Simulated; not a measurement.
**Moving the knobs of a GW run on SiO2 (Ima2)**

A base run on SiO2 (Ima2), then changed inputs.

Main program and level: unnamed code; G0W0 on LDA, plane waves, PAW; PAW set soft_1.

### 1. Set-up

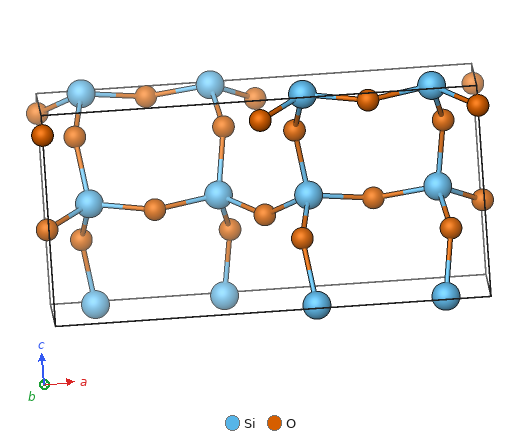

Start, viewed slightly off an axis; silicon blue, oxygen orange. This picture shows the conventional cell, with its axes. Bonds to atoms that aren't drawn are left out. Some periodic images of atoms are drawn too.

The cell and positions come from the Crystallography Open Database and are kept as given unless a step says otherwise.

### 2. The base run: 4×4×4 mesh, 471 empty bands, screening to 102 eV, PAW set soft_1 files

G0W0 replaces the xc potential by the self-energy, built once from these orbitals. Only a window of levels is corrected, while the sums run over the empty bands that the input names. This step takes PAW set soft_1 files.

The input, input.yaml:

```yaml
crystal:
  lattice:
    - [-5.1085, 3.97895, 2.47825]
    - [5.1085, -3.97895, 2.47825]
    - [5.1085, 3.97895, -2.47825]
  atoms:
    - { symbol: Si, position: [0.8566, 0.60183, 0.45843] }
    - { symbol: Si, position: [0.1434, 0.39817, 0.54157] }
    - { symbol: Si, position: [0.8566, 0.89817, 0.75477] }
    - { symbol: Si, position: [0.1434, 0.10183, 0.24523] }
    - { symbol: O, position: [0.87536, 0.7641, 0.26992] }
    - { symbol: O, position: [0.49418, 0.60544, 0.73008] }
    - { symbol: O, position: [0.87536, 0.10544, 0.61126] }
    - { symbol: O, position: [0.49418, 0.2641, 0.38874] }
    - { symbol: O, position: [0.9661, 0.79157, 0.67453] }
    - { symbol: O, position: [0.11704, 0.29157, 0.32547] }
    - { symbol: O, position: [0.09431, 0.59431, 0.5] }
    - { symbol: O, position: [0.09431, 0.09431, 0.0] }
kpoints:
  mp_grid: { grid: [4, 4, 4] }
hamiltonian:
  xc: lda
  pseudopotentials: { kind: paw, paw: { folder: soft_1 }, xc_functional: pbe }
scf:
  occupations: { method: fixed }
gw:
  n_empty_bands: 471
  ecut_chi: 102
  qp_bands: [v4, c4]
  qp_kpoints: band_edges
  screening: { model: contour_deformation }
```

Started as:

```
$ dft run input.yaml --threads 3 --pin off --max-ram 92160MiB --backend cuda --events-out ev --progress --plain --runs-dir out --devices 1 --max-vram 13GiB
```

Numbers of over 12 decimals in the logs are rounded to 6 here.

Log:

```text
GPUs: using 1 of 1 available (devices: 1).
Engine: dft, x86_64-unknown-linux-gnu
Pseudopotentials: kind: paw
Pseudopotential: Si, paw, valence charge 4, recommended cutoff 420 eV (normal), soft_1/Si.paw
Pseudopotential: O, paw, valence charge 6, recommended cutoff 420 eV (normal), soft_1/O.paw
Functional definition: SPW92
  exchange = slater_x
  correlation = pw_c
device memory: the entry about to start is reckoned to put 3.7 GiB on a device that reports 37.4 GiB free (of which the cap on the GPU budget leaves the run 13.0 GiB)
GPU FFT provider: cuFFT
GPU libraries: cuBLAS 13.8.2, cuFFT 12.4.0, cuSOLVER 12.3.4
Crystal: 12 atoms, lattice volume = 201.496 Å³
Basis set: ecut = 420 eV, 3965 PW (Γ)
Bands: 44, of which v1, the nominal top of the filled ones, is band 32 counted from 1 (31 counted from 0)
Symmetry: 4 space group operations
Space group: Ima2 (ITA 46), of the structure as read, at distance tolerance 5.9e-5 Å
k-points: 18 of 64 (time reversal used)
Non-local potential: Si, projectors of the file, l = 0: 2, l = 1: 2, l = 2: 1
Non-local potential: O, projectors of the file, l = 0: 2, l = 1: 2, l = 2: 1
PAW form: soft (Blöchl's): semilocal exchange-correlation on the pseudo side does not see the compensation charge
PAW frozen core: Si, regenerated for the run's functional, and the local potential with it (the file was generated under x = pbe(κ = 0.804, μ = 0.219515), c = pbe(β = 0.066725))
PAW frozen core: O, regenerated for the run's functional, and the local potential with it (the file was generated under x = pbe(κ = 0.804, μ = 0.219515), c = pbe(β = 0.066725))
PAW one-centre angular grid: Si, 110 points (default); XC on 64 Gauss nodes
PAW one-centre angular grid: O, 110 points (default); XC on 64 Gauss nodes
Initial density: superposition of atomic densities (chi_scale 0.1, normalization cell, long waves kept (reshape's long-wave potential 0.04 eV rms))
Initial wavefunctions: pseudopotential atomic-orbital guess
GPU buffer pool allocated for 110592 grid points (all kernels)
GPU transforms: local potential and band sums: pruned to the plane-wave sphere, on 48×48×48
Functional: x = slater, c = lda
SCF iter   1: F=—  HF=-6896.831460 eV  |F-HF|=—  |Δ(HF+E_count)|=         —  Δρ=1.08e-1  dr2=2.11e1  ethr=3.10e-3  ⟨swp⟩=4.9  Hψ=3246  notcnv=0  defer=148
preconditioner: auto → Resta (q_TF=auto, 2.254 Å⁻¹)  ε∞=2.4  [insulator: Δε(μ)=7.283 eV  Ē_g=17.664 eV  n_scr=44 (ndim 8)  ℏωp=20.9 eV  f_vac=0.247  ε∞_Penn≈2.4]
SCF iter   2: F=—  HF=-6890.914782 eV  |F-HF|=—  |Δ(HF+E_count)|=    5.92e0  Δρ=3.93e-2  dr2=1.25e0  ethr=3.10e-3  ⟨swp⟩=3.9  Hψ=2175  notcnv=0  defer=152
SCF iter   3: F=—  HF=-6890.623517 eV  |F-HF|=—  |Δ(HF+E_count)|=   2.91e-1  Δρ=1.73e-2  dr2=3.70e-1  ethr=1.95e-3  ⟨swp⟩=3.0  Hψ=1188  notcnv=0  defer=172
[...]
NSCF: frozen V_eff on 1 k-points
SCF converged after 10 iterations
Free energy (F): -6890.542976 eV
Harris-Foulkes:  -6890.542976 eV  (|F-HF|=8.23e-9)
Internal energy: -6890.542976 eV  (E = F + TS)
E sigma→0 (E₀):  -6890.542976 eV
Fermi energy:    -0.399585 eV
--- Per-component energies (eV) ---
  E_band       = -459.170943
  E_kinetic    = 1543.949096
  E_local      = -5680.254351  (includes V_loc(G=0)·N_el)
  E_nonlocal   = 527.863614
  E_hartree    = 2222.404762
  E_xc         = -789.611689
  E_vxc        = -919.862545  (∫ρ·V_xc dr)
  E_paw        = -3163.713032  (= ΣΔE_a)
  E_vpaw       = -375.684095  (= ΣTr[D̂ρ^β])
  E_aug_tail   = 0.006818  (compensation charges beyond the density's cutoff)
  E_ewald      = -1552.300889
  E_core_change = 1.112695  (= ΣΔE_core)
  E_smearing   = -0.000000  (= −TS)
  E_closure    = -0.000000  (closes the sum)
  Σ components = -6890.542976   (vs F -6890.542976, Δ=0.00e0)
--- Band table (eV; the first three rows and the last of 18) ---
  k-point 0: bands = [... 28 lower, -1.2637, -1.1095, -0.8448, -0.6832, 5.2285, 8.6747, 8.6933, 8.7502, ... 8 higher]
  k-point 1: bands = [... 28 lower, -1.2822, -1.0408, -0.8134, -0.6249, 5.5983, 7.8210, 8.6565, 8.7221, ... 8 higher]
  k-point 2: bands = [... 28 lower, -1.1184, -1.1121, -0.7222, -0.5875, 6.2869, 6.9121, 8.5869, 8.6902, ... 8 higher]
  k-point 17: bands = [... 28 lower, -1.3955, -0.9810, -0.5105, -0.4875, 7.0862, 7.1689, 7.8616, 8.0395, ... 8 higher]
--- G₀W₀: contour deformation, 5 samples at zero and on the imaginary axis and 2 off it, 64 q-points, 471 empty bands' worth ---
  eigenvalues of the whole cell's RPA ε∞ on this k-mesh (on a slab, of 1 + 4πα/V) = 1.9764, 2.0360, 2.0744; static W/v taken at q = 0 is 0.491199
  bands read: the sum over 503 bands ends inside a degenerate multiplet in 2 slots, whose members it reads at an even weight; the widest, k=7: bands 503 to 504 (counted from 1) at 1/2 each
  gw.qp_kpoints: band_edges: 18 of 18 stored k-points solved, in 1 pass; an edge of the gap read off the rows below is read off those points alone
    ik  band        ε_KS         Σx   Σc(E_QP)       V_xc       Z   E_QP_lin       E_QP  E_QP is
     0    29     -1.2637   -26.0569     4.2260   -20.0979  0.8037    -3.0248    -2.9966  root
     0    30     -1.1095   -26.0577     4.1463   -20.2117  0.8063    -2.8352    -2.8091  root
     0    31     -0.8448   -26.5283     4.1591   -20.7179  0.8066    -2.5198    -2.4960  root
     0    32     -0.6832   -26.2659     4.1405   -20.4691  0.8065    -2.3636    -2.3394  root
     0    33      5.2285    -6.2643    -2.9599   -10.7038  0.8792     6.7194     6.7081  root
     0    34      8.6747    -5.4006    -3.3543   -10.5791  0.8647    10.5209    10.4988  root
     0    35      8.6933    -5.8934    -3.2225   -10.8336  0.8763    10.4291    10.4109  root
     0    36      8.7502    -8.7380    -3.7897   -14.7399  0.8518    10.9979    10.9623  root
[...]
17    33      7.0862    -7.9279    -3.3271   -13.1166  0.8634     8.9693     8.9478  root
    17    34      7.1689    -7.0701    -3.1143   -11.9223  0.8670     8.9250     8.9068  root
    17    35      7.8616    -4.7100    -2.6141    -8.6928  0.8831     9.2410     9.2303  root
    17    36      8.0395    -7.7468    -3.3090   -12.9888  0.8603     9.9970     9.9725  root
```

Run time: 66 s. Hardware: 1 × NVIDIA H100 80GB HBM3 (shared by 6 runs) with 3 threads of AMD EPYC 7R13 (Zen 3), shared host; peak memory 2.4 GiB.

Reading the cycles: dr2 is the Hartree energy of the density residual (eV), the measure of convergence; HF is the Harris–Foulkes estimate of the energy, which meets the free energy F at convergence.

Numbers from this step:

```yaml
bands_summed: 503
rpa_eps_infinity_on_this_mesh_eigenvalues: 1.976, 2.036, 2.074
plane_waves_in_the_screening_matrix: 483
q_points_in_the_mesh: 64
g0w0_gap_on_the_mesh: 8.716 eV
k_of_the_valence_top: 0, -0.5, -0.5
k_of_the_conduction_bottom: 0, 0, 0
starting_gap_on_the_mesh: 5.628 eV
z_at_the_valence_top: 0.8071
z_at_the_conduction_bottom: 0.8792
least_direct_g0w0_gap_on_the_computed_points: 9.048 eV
```

The gap on the mesh goes from 5.63 eV to 8.72 eV, a correction of +3.09 eV. Between the two edge states, bare exchange in place of the xc potential would open the gap by 10.20 eV, and correlation takes back 7.11 eV.

### 3. Variant: larger pair-density box

Edit input.yaml of step 2 so:

```diff
@@ -26,4 +26,4 @@
 gw:
-  n_empty_bands: 471
-  ecut_chi: 102
+  n_empty_bands: 457
+  ecut_chi: 100
   qp_bands: [v4, c4]
@@ -31 +31,2 @@
   screening: { model: contour_deformation }
+  ecutfock_ratio: 2
```

Log:

```text
GPUs: using 1 of 1 available (devices: 1).
[...]
GPU FFT provider: cuFFT
GPU libraries: cuBLAS 13.8.2, cuFFT 12.4.0, cuSOLVER 12.3.4
Crystal: 12 atoms, lattice volume = 201.496 Å³
Basis set: ecut = 420 eV, 3965 PW (Γ)
Bands: 44, of which v1, the nominal top of the filled ones, is band 32 counted from 1 (31 counted from 0)
[... 1 set-up line as in the run before ...]
[...]
k-points: 18 of 64 (time reversal used)
[...]
GPU buffer pool allocated for 110592 grid points (all kernels)
[...]
SCF iter   1: F=—  HF=-6896.831460 eV  |F-HF|=—  |Δ(HF+E_count)|=         —  Δρ=1.08e-1  dr2=2.11e1  ethr=3.10e-3  ⟨swp⟩=4.9  Hψ=3246  notcnv=0  defer=148
[...]
SCF iter  10: F=-6890.542976 eV  HF=-6890.542976 eV  |F-HF|=8.23e-9  |Δ(HF+E_count)|=   1.98e-8  Δρ=3.17e-6  dr2=1.64e-8  ethr=1.56e-10  ⟨swp⟩=4.1  Hψ=2402  notcnv=0
SCF 1 converged in 10 iterations: F = -6890.542976 eV  dr2 = 1.64e-8
[...]
NSCF: frozen V_eff on 18 k-points
[...]
G₀W₀ screening: q 1/18
[... further progress lines ...]
[...]
SCF converged after 10 iterations
Free energy (F): -6890.542976 eV
[...]
Internal energy: -6890.542976 eV  (E = F + TS)
E sigma→0 (E₀):  -6890.542976 eV
Fermi energy:    -0.399585 eV
[...]
--- Band table (eV; the first three rows and the last of 18) ---
  k-point 0: bands = [... 28 lower, -1.2637, -1.1095, -0.8448, -0.6832, 5.2285, 8.6747, 8.6933, 8.7502, ... 8 higher]
  k-point 1: bands = [... 28 lower, -1.2822, -1.0408, -0.8134, -0.6249, 5.5983, 7.8210, 8.6565, 8.7221, ... 8 higher]
  k-point 2: bands = [... 28 lower, -1.1184, -1.1121, -0.7222, -0.5875, 6.2869, 6.9121, 8.5869, 8.6902, ... 8 higher]
  k-point 17: bands = [... 28 lower, -1.3955, -0.9810, -0.5105, -0.4875, 7.0862, 7.1689, 7.8616, 8.0395, ... 8 higher]
[...]
0    29     -1.2637   -26.0569     4.2349   -20.0979  0.8039    -3.0156    -2.9877  root
     0    30     -1.1095   -26.0577     4.1560   -20.2117  0.8064    -2.8252    -2.7994  root
     0    31     -0.8448   -26.5283     4.1691   -20.7179  0.8067    -2.5096    -2.4861  root
     0    32     -0.6832   -26.2659     4.1503   -20.4691  0.8067    -2.3535    -2.3296  root
     0    33      5.2285    -6.2643    -2.9591   -10.7038  0.8793     6.7203     6.7089  root
     0    34      8.6747    -5.4006    -3.3498   -10.5791  0.8647    10.5256    10.5034  root
     0    35      8.6933    -5.8934    -3.2183   -10.8336  0.8763    10.4335    10.4151  root
     0    36      8.7502    -8.7380    -3.7836   -14.7399  0.8519    11.0042    10.9684  root
[...]
17    33      7.0862    -7.9279    -3.3239   -13.1166  0.8635     8.9725     8.9509  root
    17    34      7.1689    -7.0701    -3.1107   -11.9223  0.8671     8.9286     8.9103  root
    17    35      7.8616    -4.7100    -2.6112    -8.6928  0.8831     9.2440     9.2333  root
    17    36      8.0395    -7.7468    -3.3047   -12.9888  0.8604    10.0014     9.9768  root
```

Wall time 90 s (1 × NVIDIA H100 80GB HBM3 (shared by 6 runs) with 3 threads); peak memory 2.3 GiB.

The G0W0 gap on the mesh is 8.707 eV.

Against the base:

```csv
setting,base,variant
empty bands,471,457
screening cutoff (eV),102,100
ecutfock ratio,-,2
```

```
                                    quantity  variant   base
                    starting gap on the mesh    5.628  5.628
                        G0W0 gap on the mesh    8.707  8.716
least direct G0W0 gap on the computed points    9.038  9.048
                        Z at the valence top    0.807  0.807
                  Z at the conduction bottom    0.879  0.879
```

### 4. Outcome

* base: 8.72 eV, 66 s
* larger pair-density box: 8.71 eV, 90 s

**Reading.** Larger pair-density box: the gap moves by −0.01 eV. The variant differs from the base in empty bands, screening cutoff and ecutfock ratio together, so the change can't be laid to one of them. All runs here use a coarse mesh and modest cutoffs; they test settings and are not final values.

[Paths, hosts, dates, memory and timing lines, banners, echoed tables and standing remarks are left out of the program output.]

[Logs are printed without paths, hosts, clocks, repeated set-up lines and the standing remarks that a program may print on its own settings, such as how far it seeks lower states.]

[Runs of the session that timed out or met a known fault of the program may be left out.]

[Cells called generated may have been cut or substituted from an entry of the Crystallography Open Database or the Materials Project.]

[Hosts, paths, dates, database ids (printed as entryN), source tags and the programs' standing remarks are cut or masked in the printed files.]
